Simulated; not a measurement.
# Energy loss in TlBr

TlBr, cubic, space group Pm3̄m (No. 221), with a = 3.980 Å. The run used PBE, from independent transitions between the bands, on a mesh of 10 × 10 × 10 k-points, with Gaussian lines of 0.17 eV full width, widened afterwards by a Gaussian of 0.60 eV.

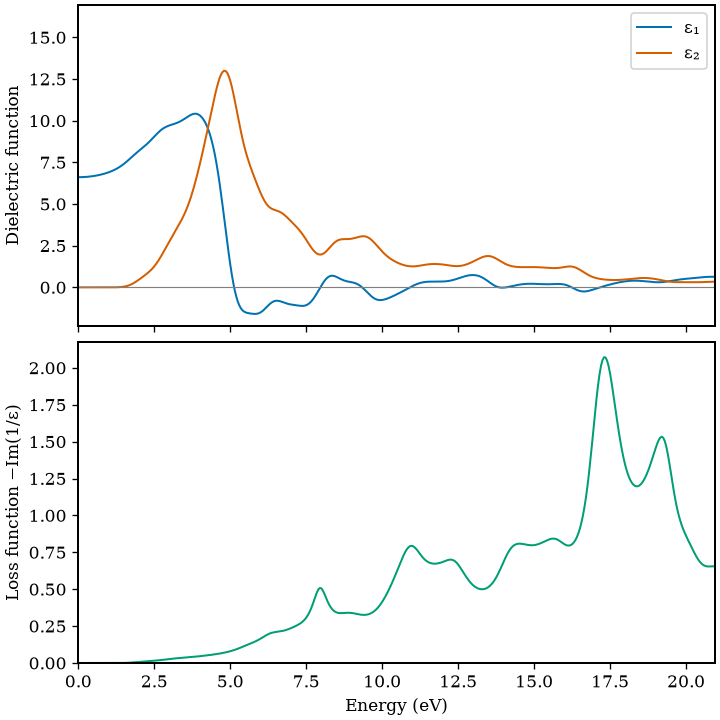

Up to 21 eV, where the spectrum ends, the loss function is highest at 17.3 eV. At the peak ε₁ is 0.07 and ε₂ 0.47. Smaller peaks lie at 8.0, 11.0 and 19.2 eV.

The loss is that of the limit of small momentum transfer. Local fields are left out. Spin–orbit coupling, sizeable for Tl, isn't included.

Values given without a source come from calculations.

The run (SCF and optical response, PBE, TlBr, 2 atoms, k-mesh 6×6×6, cutoff 420 eV, dense mesh 10×10×10) took 6.7 s on 4 threads of Intel Xeon Platinum 8488C (Sapphire Rapids), shared host.
